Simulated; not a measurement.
## EuCo2P2: single-point calculation (part 1 of 2)

EuCo2P2 (I4/mmm, 10 atoms in the cell), computed with DFT r2SCAN, scalar-relativistic, plane waves, PAW, spin-polarised.

The structure derives from a Materials Project entry. Figures and captions count atoms from 1; the log counts them from 0 in places.

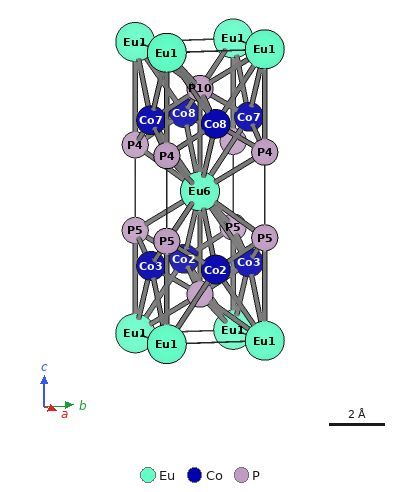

**Figure 1.** The structure as given in the input (ball-and-stick view of the cell of the calculation, seen slightly off an axis; atoms are numbered from 1 in the order of the input).

**Input file**
```yaml
crystal:
  lattice:
    - [3.7825289808, 0.0, 0.0]
    - [0.0, 3.7825289808, 0.0]
    - [0.0, 0.0, 10.7748694406]
  atoms:
    - { symbol: Eu, position: [0.0, 0.0, 0.0], spin: 7.0 }
    - { symbol: Co, position: [0.0, 0.5, 0.25], spin: 1.5 }
    - { symbol: Co, position: [0.5, 0.0, 0.25], spin: 1.5 }
    - { symbol: P, position: [0.0, 0.0, 0.6469288432] }
    - { symbol: P, position: [0.0, 0.0, 0.3530711568] }
    - { symbol: Eu, position: [0.5, 0.5, 0.5], spin: 7.0 }
    - { symbol: Co, position: [0.5, 1.0, 0.75], spin: 1.5 }
    - { symbol: Co, position: [1.0, 0.5, 0.75], spin: 1.5 }
    - { symbol: P, position: [0.5, 0.5, 1.1469288432] }
    - { symbol: P, position: [0.5, 0.5, 0.8530711568] }
basis:
  ecutwfc: 500
  ecutrho_ratio: 4
kpoints:
  mp_grid: { grid: [8, 8, 4] }
hamiltonian:
  xc: r2scan
scf:
  occupations: { method: gaussian, width: 0.05 }
  lower_state_search: "off"
output:
  forces: true
  stress: true
  eigenvalues: true
  populations: true
magnetization:
  spin_polarized: true
```

Hardware: 4 threads of Intel Xeon (Granite Rapids), 32 GiB of memory available, shared host.

Command:
```bash
dft run input.yaml --threads 4 --pin off --max-ram 10240MiB --backend cpu --events-out ev --progress --plain --runs-dir out
```

**Log**
```
Eu: projections on atomic orbitals take those of the free atom [Kr 4d10] 4f7 5s2 5p6 5d0 6s2, of charge +0.00 (hamiltonian.pseudopotentials.projection_atoms); the dataset's partial waves leave at most 1.0e-3 of an orbital's norm unspanned inside its sphere
Engine: dft, x86_64-unknown-linux-gnu
Pseudopotentials: kind: paw
Pseudopotential: Eu, paw, valence charge 17, recommended cutoff 500 eV (meta_gga), Eu.paw
Pseudopotential: Co, paw, valence charge 17, recommended cutoff 500 eV (meta_gga), Co.paw
Pseudopotential: P, paw, valence charge 5, recommended cutoff 500 eV (meta_gga), P.paw
Functional definition: r2SCAN
  parameter k0 = 0.174
  parameter k1 = 0.065
  parameter a1 = 4.9479
  exchange = r2scan_x(k0 = k0, k1 = k1, a1 = a1)
  correlation = r2scan_c
Crystal: 10 atoms, lattice volume = 154.162 Å³
Basis set: ecut = 500 eV, 3895 PW (Γ), exchange–correlation on 120×120×320 points (64 copies of the dense FFT grid, shifted against one another)
Bands: 86, of which v1, the nominal top of the filled ones, is band 61 counted from 1 (60 counted from 0)
Symmetry: 32 space group operations
Space group: I4/mmm (ITA 139), of the structure as read, at distance tolerance 5.4e-5 Å
Magnetic group: BNS 139.531 (UNI 1191), of the structure as read, at distance tolerance 5.4e-5 Å
k-points: 45 of 256
Non-local potential: Eu, projectors of the file, l = 0: 3, l = 1: 2, l = 2: 2, l = 3: 3
Non-local potential: Co, projectors of the file, l = 0: 3, l = 1: 2, l = 2: 3, l = 3: 1
Non-local potential: P, projectors of the file, l = 0: 2, l = 1: 2, l = 2: 2
PAW form: soft (Blöchl's): semilocal exchange-correlation on the pseudo side does not see the compensation charge
PAW frozen core: Eu, regenerated for the run's functional (the file was generated under x = pbe(κ = 0.804, μ = 0.2195149727645171), c = pbe(β = 0.06672455060314922))
PAW frozen core: Co, regenerated for the run's functional (the file was generated under x = pbe(κ = 0.804, μ = 0.2195149727645171), c = pbe(β = 0.06672455060314922))
PAW frozen core: P, regenerated for the run's functional (the file was generated under x = pbe(κ = 0.804, μ = 0.2195149727645171), c = pbe(β = 0.06672455060314922))
PAW one-centre angular grid: Eu, 2702 points (default); XC on 160 Gauss nodes
PAW one-centre angular grid: Co, 590 points (default); XC on 160 Gauss nodes
PAW one-centre angular grid: P, 302 points (default); XC on 160 Gauss nodes
Initial density: superposition of atomic densities (chi_scale 0.1, normalization cell)
Starting moments: Σ|m| = 20 μB on 6 of 10 sites
Initial wavefunctions: pseudopotential atomic-orbital guess
Functional: x = r2scan, c = r2scan; τ floored in thin density (d = 2e-4 eV/Å³)
SCF iter   1: F=-41099.290627 eV  HF=-41124.948120 eV  |F-HF|=2.57e1  |Δ(HF+E_count)|=         —  Δρ=2.03e-1 (↑1.43e-1 ↓2.03e-1)  dr2=3.77e1  dr2_τ=9.63e-1  dr2_m=3.79e1  M=16.176 μB ∫|m|=16.398 μB  β_m=0.30  ethr=3.10e-3  ⟨swp⟩=6.6  Hψ=31058  notcnv=0  defer=28
preconditioner: auto → Kerker (q_TF=auto, 2.624 Å⁻¹)  [metal: Δε(μ)=0.007 eV  Ē_g=9.789 eV  σ=0.050 eV  W_gap=0.08  n_scr=56 (ndim 8)  ℏωp=27.7 eV  f_vac=0.000  D(μ)=23.02/eV (n_scr^D=348)]
spin=Collinear: Kerker preconditioning applied to the charge; magnetization (m = ρ↑ − ρ↓) channel mixes plain (no charge-response kernel on spin).
SCF iter   2: F=-41123.007308 eV  HF=-41129.019316 eV  |F-HF|=6.01e0  |Δ(HF+E_count)|=    4.07e0  Δρ=2.05e-1 (↑2.05e-1 ↓1.28e-1)  dr2=1.18e1  dr2_τ=2.13e-1  dr2_m=3.72e1  M=18.153 μB ∫|m|=18.699 μB  β_m=0.30  ethr=3.10e-3  ⟨swp⟩=3.6  Hψ=17269  notcnv=0  defer=931  κ⁻¹=1.0e0(r=1)
SCF iter   3: F=-41130.285118 eV  HF=-41130.444118 eV  |F-HF|=1.59e-1  |Δ(HF+E_count)|=    1.42e0  Δρ=1.25e-1 (↑1.25e-1 ↓9.23e-2)  dr2=3.88e0  dr2_τ=2.01e-1  dr2_m=1.63e1  M=17.496 μB ∫|m|=18.016 μB  β_m=0.30  ethr=3.10e-3  ⟨swp⟩=3.1  Hψ=15621  notcnv=0  defer=922  κ⁻¹=2.2e-3(r=2)
SCF iter   4: F=-40778.161281 eV  HF=-41137.155743 eV  |F-HF|=3.59e2  |Δ(HF+E_count)|=    6.71e0  Δρ=3.42e-1 (↑3.42e-1 ↓1.58e-1)  dr2=3.49e2  dr2_τ=3.45e-1  dr2_m=3.14e1  M=7.797 μB ∫|m|=8.435 μB  β_m=0.30  ethr=3.10e-3  ⟨swp⟩=4.6  Hψ=20172  notcnv=0  defer=998  κ⁻¹=3.2e-4(r=3)
SCF iter   5: F=-40490.524094 eV  HF=-41145.994599 eV  |F-HF|=6.55e2  |Δ(HF+E_count)|=    8.84e0  Δρ=4.62e-1 (↑4.62e-1 ↓1.98e-1)  dr2=6.35e2  dr2_τ=1.48e0  dr2_m=4.66e1  M=3.973 μB ∫|m|=4.844 μB  β_m=0.30  ethr=3.10e-3  ⟨swp⟩=3.8  Hψ=13785  notcnv=0  defer=974  κ⁻¹=3.8e-5(r=4)
SCF iter   6: F=-40564.494307 eV  HF=-41141.422278 eV  |F-HF|=5.77e2  |Δ(HF+E_count)|=    4.57e0  Δρ=3.77e-1 (↑3.77e-1 ↓2.16e-1)  dr2=5.56e2  dr2_τ=2.17e0  dr2_m=1.81e1  M=4.400 μB ∫|m|=5.117 μB  β_m=0.30  ethr=3.10e-3  ⟨swp⟩=3.4  Hψ=12452  notcnv=0  defer=997  κ⁻¹=2.0e-5(r=5)
SCF iter   7: F=-40803.638134 eV  HF=-41132.219406 eV  |F-HF|=3.29e2  |Δ(HF+E_count)|=    9.20e0  Δρ=2.21e-1 (↑2.21e-1 ↓2.12e-1)  dr2=3.15e2  dr2_τ=1.33e0  dr2_m=1.23e0  M=6.759 μB ∫|m|=7.305 μB  β_m=0.30  ethr=3.10e-3  ⟨swp⟩=3.9  Hψ=15848  notcnv=0  defer=998  κ⁻¹=1.8e-5(r=6)
SCF iter   8: F=-41089.533712 eV  HF=-41126.463687 eV  |F-HF|=3.69e1  |Δ(HF+E_count)|=    5.76e0  Δρ=1.81e-1 (↑5.66e-2 ↓1.81e-1)  dr2=3.66e1  dr2_τ=4.29e-1  dr2_m=1.76e1  M=12.888 μB ∫|m|=13.110 μB  β_m=1.00  ethr=3.10e-3  ⟨swp⟩=3.4  Hψ=15491  notcnv=0  defer=1043  κ⁻¹=1.1e-5(r=7)
SCF iter   9: F=-41124.611147 eV  HF=-41121.098731 eV  |F-HF|=3.51e0  |Δ(HF+E_count)|=    5.36e0  Δρ=7.92e-2 (↑3.17e-2 ↓7.92e-2)  dr2=5.08e0  dr2_τ=1.02e-1  dr2_m=4.06e0  M=14.850 μB ∫|m|=15.128 μB  β_m=1.00  ethr=3.10e-3  ⟨swp⟩=2.6  Hψ=13862  notcnv=0  defer=949  κ⁻¹=7.8e-6(r=8)
SCF iter  10: F=-41131.137554 eV  HF=-41120.341192 eV  |F-HF|=1.08e1  |Δ(HF+E_count)|=   7.58e-1  Δρ=4.49e-2 (↑4.49e-2 ↓3.17e-2)  dr2=6.90e-1  dr2_τ=1.78e-2  dr2_m=1.93e0  M=16.066 μB ∫|m|=16.443 μB  β_m=1.20  ethr=3.10e-3  ⟨swp⟩=2.4  Hψ=12799  notcnv=0  defer=953
Mixer restart at iter 10: flushing history
spin-set hold released at iteration 10 (site moments contracting): the magnetisation degrees of freedom join the quasi-Newton model from the next iteration; the mixer history was flushed
SCF iter  11: F=-41130.829709 eV  HF=-41120.304228 eV  |F-HF|=1.05e1  |Δ(HF+E_count)|=   3.70e-2  Δρ=1.55e-2 (↑1.55e-2 ↓1.13e-2)  dr2=1.02e0  dr2_τ=1.76e-2  dr2_m=9.79e-3  M=16.359 μB ∫|m|=16.801 μB  β_m=1.20  ethr=5.65e-4  ⟨swp⟩=3.4  Hψ=16085  notcnv=0  defer=955  κ⁻¹=1.0e0(r=1)
SCF iter  12: F=-41131.698038 eV  HF=-41125.452134 eV  |F-HF|=6.25e0  |Δ(HF+E_count)|=    5.15e0  Δρ=1.25e-2 (↑8.65e-3 ↓1.25e-2)  dr2=6.42e-2  dr2_τ=7.40e-3  dr2_m=1.40e-1  M=16.227 μB ∫|m|=16.664 μB  β_m=1.20  ethr=5.65e-4  ⟨swp⟩=3.8  Hψ=16495  notcnv=0  defer=961  κ⁻¹=3.8e-1(r=2)
SCF iter  13: F=-41131.115404 eV  HF=-41129.062283 eV  |F-HF|=2.05e0  |Δ(HF+E_count)|=    3.61e0  Δρ=2.52e-2 (↑2.52e-2 ↓5.61e-3)  dr2=1.40e0  dr2_τ=3.18e-3  dr2_m=1.68e-1  M=16.421 μB ∫|m|=16.904 μB  β_m=1.20  ethr=5.26e-5  ⟨swp⟩=3.2  Hψ=16399  notcnv=0  defer=959  κ⁻¹=7.2e-3(r=3)
SCF iter  14: F=-41131.276970 eV  HF=-41129.574831 eV  |F-HF|=1.70e0  |Δ(HF+E_count)|=   5.13e-1  Δρ=2.38e-2 (↑2.38e-2 ↓5.15e-3)  dr2=1.24e0  dr2_τ=2.87e-3  dr2_m=1.53e-1  M=16.420 μB ∫|m|=16.906 μB  β_m=1.20  ethr=5.26e-5  ⟨swp⟩=2.9  Hψ=11536  notcnv=0  defer=958  κ⁻¹=9.0e-5(r=4)
SCF iter  15: F=-41132.187898 eV  HF=-41131.939806 eV  |F-HF|=2.48e-1  |Δ(HF+E_count)|=    2.36e0  Δρ=1.09e-2 (↑1.09e-2 ↓2.47e-3)  dr2=2.85e-1  dr2_τ=3.80e-4  dr2_m=3.39e-2  M=16.391 μB ∫|m|=16.893 μB  β_m=1.20  ethr=5.26e-5  ⟨swp⟩=4.6  Hψ=20599  notcnv=0  defer=969  κ⁻¹=2.6e-5(r=5)
SCF iter  16: F=-41132.440637 eV  HF=-41132.418338 eV  |F-HF|=2.23e-2  |Δ(HF+E_count)|=   4.79e-1  Δρ=1.82e-3 (↑1.82e-3 ↓1.18e-3)  dr2=1.05e-2  dr2_τ=4.92e-5  dr2_m=1.40e-3  M=16.366 μB ∫|m|=16.876 μB  β_m=1.20  ethr=5.26e-5  ⟨swp⟩=3.6  Hψ=15343  notcnv=0  defer=966  κ⁻¹=2.3e-5(r=6)
SCF iter  17: F=-41132.440866 eV  HF=-41132.451508 eV  |F-HF|=1.06e-2  |Δ(HF+E_count)|=   3.32e-2  Δρ=3.37e-3 (↑3.37e-3 ↓7.45e-4)  dr2=2.20e-2  dr2_τ=3.60e-5  dr2_m=3.52e-3  M=16.353 μB ∫|m|=16.868 μB  β_m=1.20  ethr=8.64e-6  ⟨swp⟩=2.7  Hψ=13442  notcnv=0  defer=967  κ⁻¹=2.0e-5(r=7)
SCF iter  18: F=-41132.415546 eV  HF=-41132.455844 eV  |F-HF|=4.03e-2  |Δ(HF+E_count)|=   4.34e-3  Δρ=5.19e-3 (↑5.19e-3 ↓5.97e-4)  dr2=5.33e-2  dr2_τ=3.34e-5  dr2_m=8.73e-3  M=16.345 μB ∫|m|=16.865 μB  β_m=1.20  ethr=8.64e-6  ⟨swp⟩=2.8  Hψ=12681  notcnv=0  defer=972  κ⁻¹=1.0e-5(r=8)
SCF iter  19: F=-41132.420298 eV  HF=-41132.436224 eV  |F-HF|=1.59e-2  |Δ(HF+E_count)|=   1.96e-2  Δρ=4.44e-3 (↑4.44e-3 ↓5.90e-4)  dr2=4.23e-2  dr2_τ=5.52e-5  dr2_m=6.05e-3  M=16.357 μB ∫|m|=16.883 μB  β_m=1.20  ethr=8.64e-6  ⟨swp⟩=2.7  Hψ=12272  notcnv=0  defer=972  κ⁻¹=8.2e-6(r=8)
SCF iter  20: F=-41132.441657 eV  HF=-41132.456196 eV  |F-HF|=1.45e-2  |Δ(HF+E_count)|=   2.00e-2  Δρ=3.44e-3 (↑3.44e-3 ↓3.08e-4)  dr2=1.96e-2  dr2_τ=2.64e-5  dr2_m=4.00e-3  M=16.399 μB ∫|m|=16.949 μB  β_m=1.20  ethr=8.64e-6  ⟨swp⟩=3.1  Hψ=14004  notcnv=0  defer=981  κ⁻¹=6.6e-6(r=8)
SCF iter  21: F=-41132.457173 eV  HF=-41132.455049 eV  |F-HF|=2.12e-3  |Δ(HF+E_count)|=   1.15e-3  Δρ=4.95e-4 (↑4.95e-4 ↓1.47e-4)  dr2=3.70e-4  dr2_τ=6.55e-6  dr2_m=7.24e-5  M=16.381 μB ∫|m|=16.928 μB  β_m=1.20  ethr=8.64e-6  ⟨swp⟩=2.2  Hψ=10116  notcnv=0  defer=972  κ⁻¹=1.9e-5(r=8)
SCF iter  22: F=-41132.456634 eV  HF=-41132.455481 eV  |F-HF|=1.15e-3  |Δ(HF+E_count)|=   4.33e-4  Δρ=5.53e-4 (↑5.53e-4 ↓1.28e-4)  dr2=8.32e-4  dr2_τ=2.76e-6  dr2_m=9.15e-5  M=16.377 μB ∫|m|=16.925 μB  β_m=1.20  ethr=3.03e-7  ⟨swp⟩=2.2  Hψ=12118  notcnv=0  defer=973  κ⁻¹=1.1e-5(r=8)
SCF iter  23: F=-41132.457066 eV  HF=-41132.457735 eV  |F-HF|=6.69e-4  |Δ(HF+E_count)|=   2.25e-3  Δρ=7.07e-4 (↑7.07e-4 ↓6.73e-5)  dr2=8.48e-4  dr2_τ=7.27e-7  dr2_m=1.70e-4  M=16.385 μB ∫|m|=16.936 μB  β_m=1.20  ethr=3.03e-7  ⟨swp⟩=2.5  Hψ=12466  notcnv=0  defer=976  κ⁻¹=1.4e-5(r=8)
SCF iter  24: F=-41132.457698 eV  HF=-41132.457732 eV  |F-HF|=3.42e-5  |Δ(HF+E_count)|=   2.41e-6  Δρ=1.64e-4 (↑1.64e-4 ↓2.82e-5)  dr2=4.74e-5  dr2_τ=7.10e-8  dr2_m=8.57e-6  M=16.382 μB ∫|m|=16.932 μB  β_m=1.20  ethr=3.03e-7  ⟨swp⟩=2.0  Hψ=9401  notcnv=0  defer=976  κ⁻¹=3.2e-6(r=8)
SCF iter  25: F=-41132.457735 eV  HF=-41132.457731 eV  |F-HF|=3.89e-6  |Δ(HF+E_count)|=   1.11e-6  Δρ=1.97e-5 (↑1.80e-5 ↓1.97e-5)  dr2=6.81e-7  dr2_τ=3.82e-8  dr2_m=1.58e-7  M=16.381 μB ∫|m|=16.930 μB  β_m=1.20  ethr=3.88e-8  ⟨swp⟩=1.7  Hψ=9355  notcnv=0  defer=975  κ⁻¹=2.1e-6(r=8)
SCF iter  26: F=-41132.457737 eV  HF=-41132.457736 eV  |F-HF|=1.64e-6  |Δ(HF+E_count)|=   4.62e-6  Δρ=1.22e-5 (↑1.22e-5 ↓1.04e-5)  dr2=2.90e-7  dr2_τ=4.89e-9  dr2_m=6.57e-8  M=16.381 μB ∫|m|=16.929 μB  β_m=1.20  ethr=5.58e-10  ⟨swp⟩=3.0  Hψ=13016  notcnv=0  defer=975  κ⁻¹=3.4e-7(r=8)
SCF iter  27: F=-41132.457738 eV  HF=-41132.457738 eV  |F-HF|=1.81e-7  |Δ(HF+E_count)|=   2.21e-6  Δρ=1.68e-5 (↑1.68e-5 ↓4.88e-6)  dr2=4.91e-7  dr2_τ=8.12e-10  dr2_m=9.28e-8  M=16.380 μB ∫|m|=16.929 μB  β_m=1.20  ethr=2.38e-10  ⟨swp⟩=2.1  Hψ=12018  notcnv=0  defer=975  κ⁻¹=2.0e-7(r=8)
SCF iter  28: F=-41132.457738 eV  HF=-41132.457738 eV  |F-HF|=3.01e-7  |Δ(HF+E_count)|=   3.94e-7  Δρ=5.70e-6 (↑5.70e-6 ↓2.75e-6)  dr2=5.52e-8  dr2_τ=6.67e-10  dr2_m=8.38e-9  M=16.380 μB ∫|m|=16.928 μB  β_m=1.20  ethr=8.20e-11  ⟨swp⟩=11.9  Hψ=42371  notcnv=0  κ⁻¹=1.6e-7(r=8)
SCF iter  29: F=-41132.457738 eV  HF=-41132.457738 eV  |F-HF|=4.58e-8  |Δ(HF+E_count)|=   2.58e-7  Δρ=7.18e-6 (↑7.18e-6 ↓1.37e-6)  dr2=9.25e-8  dr2_τ=2.16e-10  dr2_m=2.02e-8  M=16.380 μB ∫|m|=16.928 μB  ethr=4.53e-11  ⟨swp⟩=4.6  Hψ=23254  notcnv=0
SCF 1 converged in 29 iterations: F = -41132.457738 eV  dr2 = 9.25e-8
  greatest PAW one-centre occupation: 1.003 electrons in one spin orbital (limit 2), on the Co atom at site 7 (counted from 0), in its partial waves of l = 1
```

The r2SCAN single point behind this (10 atoms in its input) took 51 s on 4 threads of Intel Xeon 6975P-C (Granite Rapids). The machine was shared, so the time is rough. The program was a development build.
